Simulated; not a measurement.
# Al2H2 (singlet): the correlation ladder at distance Al1–H3 = 1.962 Å, 6-31G, part 2 of 2

Gaussian basis; 6-31G, core rule «outside noble gas», up to 10 orbitals frozen. The steps go on from the part before.

**12. CASSCF and MRCISD+Q, 8 electrons in 10 orbitals**

in.yaml

```yaml
crystal:
  periodic: [false, false, false]
  atoms:
    - {symbol: Al, position_ang: [0.000000, -0.158394, 1.304718]}
    - {symbol: Al, position_ang: [0.000000, 0.148614, -1.312060]}
    - {symbol: H, position_ang: [0.000000, 1.410582, 2.482750]}
    - {symbol: H, position_ang: [0.000000, -1.148788, -2.286187]}
basis:
  gaussian: {orbitals: 6-31G}
correlation: {method: fic_mrcisd_q, electrons: outside_noble_gas, active_space: {window: {electrons: 8, orbitals: 10}, shells: [{species: Al, l: s, shell: 3}, {species: Al, l: p, shell: 3}, {species: H, l: s, shell: 1}]}}
```

Launch:

```console
dft run in.yaml --threads 1 --pin off --events-out ev --progress --plain --max-ram 2393MiB
```

Log, cut to the lines that bear on the results:

```text
Functional definition: HF
  name "HF"
  cite "Fock, Z. Phys. 61, 126 (1930) doi:10.1007/BF01340294"
  parent pbe
[...]
613 factors; integrals over basis functions are off by at most 1.9e-7 eV
[...]
mean field -13193.29529902 eV, -484.8446595021 hartree, gradient 2.3e-6 eV, S^2 0.000000; 0 other end points of the search recorded, 0 dependent functions left out; unrestricted orbitals would lower it
reference -13193.29529902 eV, -484.8446595021 hartree; 14, 14 occupied and 16, 16 virtual orbitals, 613 factors
state -13195.70501243 eV, -484.9332148366 hartree
contracted CI cycle   1: correlation 0.00000000 eV, 0.0000000000 hartree, residual 4.06e0 eV
contracted CI cycle   2: correlation -0.48442910 eV, -0.0178024411 hartree, residual 1.13e0 eV
contracted CI cycle   3: correlation -0.51318418 eV, -0.0188591708 hartree, residual 3.21e-1 eV
contracted CI cycle   4: correlation -0.51519241 eV, -0.0189329720 hartree, residual 8.16e-2 eV
contracted CI cycle   5: correlation -0.51535119 eV, -0.0189388068 hartree, residual 2.05e-2 eV
contracted CI cycle   6: correlation -0.51536100 eV, -0.0189391674 hartree, residual 6.04e-3 eV
contracted CI cycle   7: correlation -0.51536177 eV, -0.0189391957 hartree, residual 1.66e-3 eV
contracted CI cycle   8: correlation -0.51536183 eV, -0.0189391978 hartree, residual 4.37e-4 eV
state -13195.70501243 eV, -484.9332148366 hartree; corrected -13196.23047256 eV, -484.9525251401 hartree
Total energy: -13196.23047256 eV, -484.9525251401 hartree
Checks for a lower state left out: starts, orbital_swaps
```

Wall time 7 s (1 thread of Arm Neoverse V1, shared host); peak memory 0.51 GiB.

From the report: 22,148 determinants; active occupations 1.97, 1.96, 1.94, 1.81, 0.16, 0.06, 0.04, 0.03, 0.02, 0.02.

**13. CASSCF and NEVPT2, 8 electrons in 10 orbitals**

in.yaml

```yaml
crystal:
  periodic: [false, false, false]
  atoms:
    - {symbol: Al, position_ang: [0.000000, -0.158394, 1.304718]}
    - {symbol: Al, position_ang: [0.000000, 0.148614, -1.312060]}
    - {symbol: H, position_ang: [0.000000, 1.410582, 2.482750]}
    - {symbol: H, position_ang: [0.000000, -1.148788, -2.286187]}
basis:
  gaussian: {orbitals: 6-31G}
correlation: {method: sc_nevpt2, electrons: outside_noble_gas, active_space: {window: {electrons: 8, orbitals: 10}, shells: [{species: Al, l: s, shell: 3}, {species: Al, l: p, shell: 3}, {species: H, l: s, shell: 1}]}}
```

Launched as before.

Log:

```text
Functional definition: HF
  name "HF"
  cite "Fock, Z. Phys. 61, 126 (1930) doi:10.1007/BF01340294"
  parent pbe
  exchange = exact_x
  correlation = 0
613 factors; integrals over basis functions are off by at most 1.9e-7 eV
mean field evaluation 1: about -13192.6902 eV, gradient 8.2e0 eV
mean field evaluation 2: about -13192.6921 eV, gradient 8.2e0 eV
mean field evaluation 4: about -13193.2874 eV, gradient 7.2e-1 eV
mean field evaluation 8: about -13193.2953 eV, gradient 9.4e-4 eV
mean field -13193.29529902 eV, -484.8446595021 hartree, gradient 2.3e-6 eV, S^2 0.000000; 0 other end points of the search recorded, 0 dependent functions left out; unrestricted orbitals would lower it
reference -13193.29529902 eV, -484.8446595021 hartree; 14, 14 occupied and 16, 16 virtual orbitals, 613 factors
state -13195.70501243 eV, -484.9332148366 hartree
state -13195.70501243 eV, -484.9332148366 hartree; corrected -13196.07367315 eV, -484.9467628682 hartree
Total energy: -13196.07367315 eV, -484.9467628682 hartree
Checks for a lower state left out: starts, orbital_swaps
```

Run time: 4.2 s. Hardware: 1 thread of Arm Neoverse V1, shared host.

From the report: 22,148 determinants; active occupations 1.97, 1.96, 1.94, 1.81, 0.16, 0.06, 0.04, 0.03, 0.02, 0.02.

**14. Full CI**

in.yaml: that of step 13 with these lines changed.

```diff
@@ -9,2 +9,2 @@
   gaussian: {orbitals: 6-31G}
-correlation: {method: sc_nevpt2, electrons: outside_noble_gas, active_space: {window: {electrons: 8, orbitals: 10}, shells: [{species: Al, l: s, shell: 3}, {species: Al, l: p, shell: 3}, {species: H, l: s, shell: 1}]}}
+correlation: {method: fci, electrons: outside_noble_gas}
```

Same command.

Log:

```text
Functional definition: HF
  name "HF"
  cite "Fock, Z. Phys. 61, 126 (1930) doi:10.1007/BF01340294"
  parent pbe
  exchange = exact_x
  correlation = 0
613 factors; integrals over basis functions are off by at most 1.9e-7 eV
mean field evaluation 1: about -13192.6902 eV, gradient 8.2e0 eV
mean field evaluation 2: about -13192.6921 eV, gradient 8.2e0 eV
mean field evaluation 4: about -13193.2874 eV, gradient 7.2e-1 eV
mean field evaluation 8: about -13193.2953 eV, gradient 9.4e-4 eV
mean field -13193.29529902 eV, -484.8446595021 hartree, gradient 2.3e-6 eV, S^2 0.000000; 0 other end points of the search recorded, 0 dependent functions left out; unrestricted orbitals would lower it
mean field evaluation 16: about -13193.5564 eV, gradient 2.4e-1 eV
10 core orbitals not correlated: weight in the atoms' cores, before any rotation towards them, 1.000 or more for the frozen orbitals, at most 0.000 for the correlated occupied ones
reference -13193.29529902 eV, -484.8446595021 hartree; 4, 4 occupied and 16, 16 virtual orbitals, 613 factors
state -13196.23963760 eV, -484.9528619495 hartree
Total energy: -13196.23963760 eV, -484.9528619495 hartree
```

It took 68 s on 1 thread of Arm Neoverse V1, shared host; peak memory 1.1 GiB.

From the report: 11,765,097 determinants, symmetry A'.

**15. Natural occupations**

Natural occupations of the FCI state about the gap (report; correlated orbitals 1 to 10): 1.962, 1.949, 1.929, 1.798, 0.160, 0.060, 0.041, 0.029, 0.023, 0.020. The count of effectively unpaired electrons, Σ n²(2 − n)², is 0.28; a single determinant of this spin has 0.

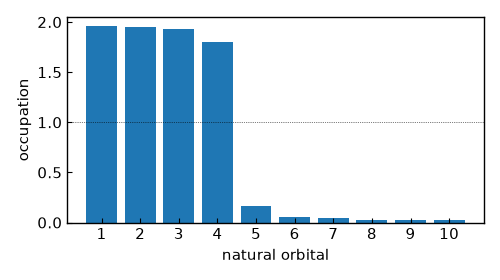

Natural occupations of the FCI state.

**16. All levels against the top one**

The yardstick is full CI for this spin, exact in this basis with these frozen cores. Rows without a time come out of other runs: HF, MP2 and CCSD of CCSD(T), CCSDT of CCSDT(Q), CASSCF and MRCISD of the multireference runs.

Differences are taken before rounding.

| method | energy from the lowest RHF (meV) | from FCI (meV) | time |
| --- | --- | --- | --- |
| RHF | 0.0 | +2944.4 |  |
| UHF | -268.3 | +2676.1 |  |
| RMP2 | -1904.1 | +1040.3 |  |
| UMP2 | -1777.2 | +1167.2 |  |
| CISD | -2607.3 | +337.1 | 0.42 s |
| RCCSD | -2832.4 | +112.0 |  |
| UCCSD | -2795.0 | +149.4 |  |
| RCCSD(T) | -2905.9 | +38.5 | 0.36 s |
| UCCSD(T) | -2884.5 | +59.9 | 2 s |
| BCCD(T) | -2903.7 | +40.7 | 0.42 s |
| RCCSDT | -2935.7 | +8.7 |  |
| UCCSDT | -2933.5 | +10.9 |  |
| RCCSDT(Q) | -2942.5 | +1.9 | 0.96 s |
| UCCSDT(Q) | -2942.4 | +1.9 | 4.5 s |
| RCCSDTQ | -2944.1 | +0.3 | 9 s |
| CASSCF pair | -664.8 | +2279.6 |  |
| NEVPT2 pair | -2148.5 | +795.9 | 0.45 s |
| MRCISD pair | -2742.9 | +201.5 |  |
| MRCISD+Q pair | -2932.4 | +12.0 | 0.54 s |
| CASSCF valence | -2409.8 | +534.6 |  |
| NEVPT2 valence | -2778.4 | +166.0 | 4.2 s |
| MRCISD valence | -2925.1 | +19.3 |  |
| MRCISD+Q valence | -2935.2 | +9.2 | 7 s |
| FCI | -2944.4 | 0 | 68 s |

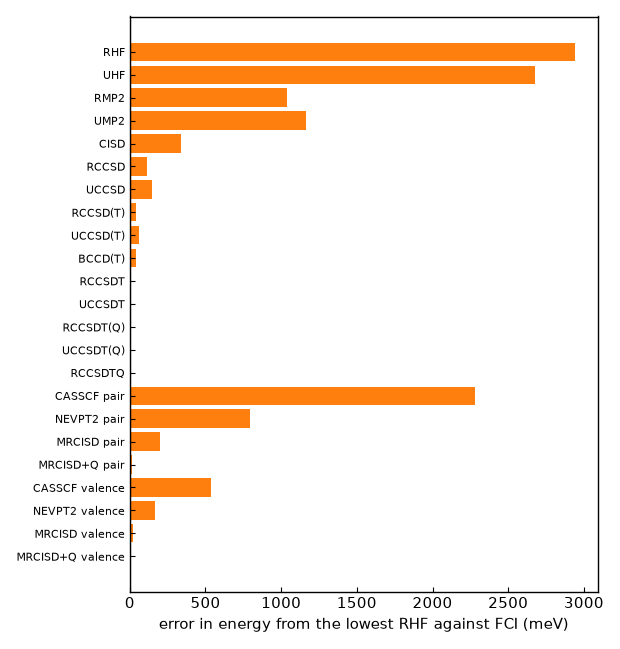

How far each level lands from FCI.

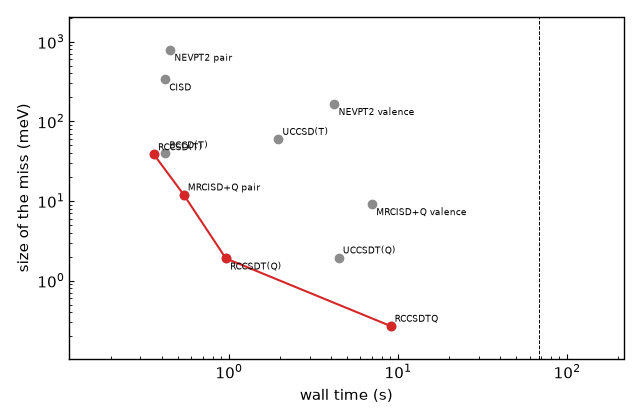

Accuracy for the time spent; red marks the levels that beat every quicker one drawn (of those quicker than the yardstick), and the dashed line is the time of FCI. Times are from a shared host. Runs this short are mostly start-up, so their order is noise.

**17. Summary of results**

What follows sums up all 2 parts.

```
                         quantity                                                                                                              value
         FCI below the RHF energy                                                                                                         -2.9444 eV
                    RMP2 from FCI                                                                                                        +1040.3 meV
                    UMP2 from FCI                                                                                                        +1167.2 meV
                   RCCSD from FCI                                                                                                         +112.0 meV
                RCCSD(T) from FCI                                                                                                          +38.5 meV
                UCCSD(T) from FCI                                                                                                          +59.9 meV
               RCCSDT(Q) from FCI                                                                                                           +1.9 meV
               UCCSDT(Q) from FCI                                                                                                           +1.9 meV
             NEVPT2 pair from FCI                                                                                                         +795.9 meV
           MRCISD+Q pair from FCI                                                                                                          +12.0 meV
          NEVPT2 valence from FCI                                                                                                         +166.0 meV
levels within 1 kcal/mol (43 meV)  RCCSD(T), BCCD(T), RCCSDT, UCCSDT, RCCSDT(Q), UCCSDT(Q), RCCSDTQ, MRCISD+Q pair, MRCISD valence, MRCISD+Q valence
                    T1 diagnostic                                                                                                              0.030
   effectively unpaired electrons                                                                                                               0.28
```

What this shows: RCCSD(T) lands +38.5 meV from the yardstick (1.3 % of the correlation energy). CCSD(T) misses by +38.5 meV on the restricted determinant and by +59.9 meV on the unrestricted one; the two need not hold the same state or core. The occupations show some static correlation. Of the multireference levels listed MRCISD+Q valence comes nearest in total energy (+9.2 meV), which doesn't show that its space is the better one. These misses are within one basis, not against nature.
